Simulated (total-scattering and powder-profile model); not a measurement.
# Peak widths in the powder pattern of VInO₄: size and strain

VInO₄, monoclinic, space group P2/c (No. 13); a = 4.714 Å, b = 5.459 Å, c = 4.903 Å and β = 93.8°. The lines were simulated for Cu Kα₁ and Kα₂ radiation with everything equal but the crystallites: large ones, ones of 30 nm and 20 nm, and ones with a microstrain of 0.4 %. The left panel shows the shape that the simulation gives one line, without its neighbours; the right one shows the widths of all lines. All widths are those of the Kα₁ line alone; the Kα₂ line beside it widens the peak that is measured.

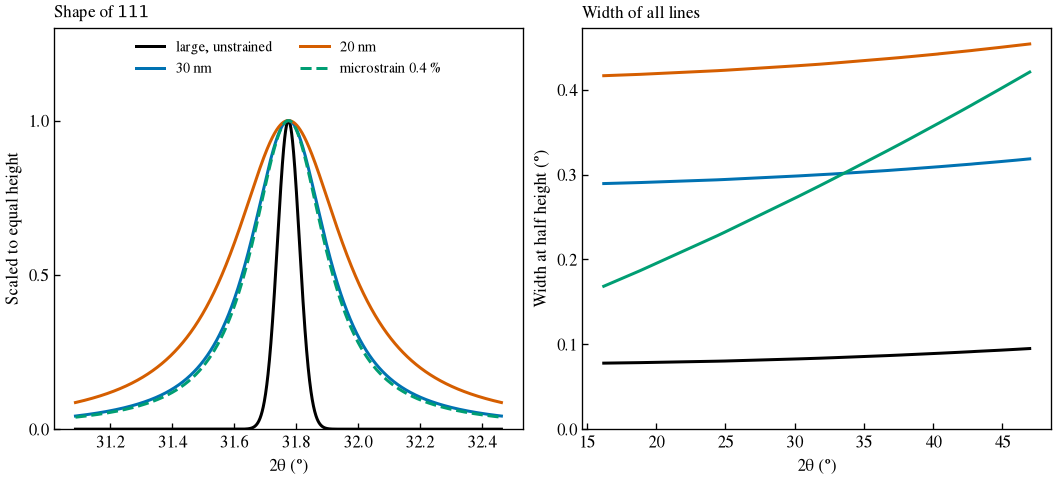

(111) at 31.8° is 0.084° wide for large, unstrained crystallites, which is the instrument's share, and 0.430° for crystallites of 20 nm. Scherrer's formula D = 0.9λ/(β cos θ), with the difference of 0.346° as β, gives 24 nm against the 20 nm put in; the two widths don't simply add, since the instrument's part is Gaussian and that of the size Lorentzian. Microstrain, a spread of the lattice constants, broadens lines by 4ε tan θ and so acts most at high angles (0.168° to 0.421° wide over this range at 0.4 %), while the size broadens them by 1/cos θ, nearly evenly at low angles. That difference tells the two apart.
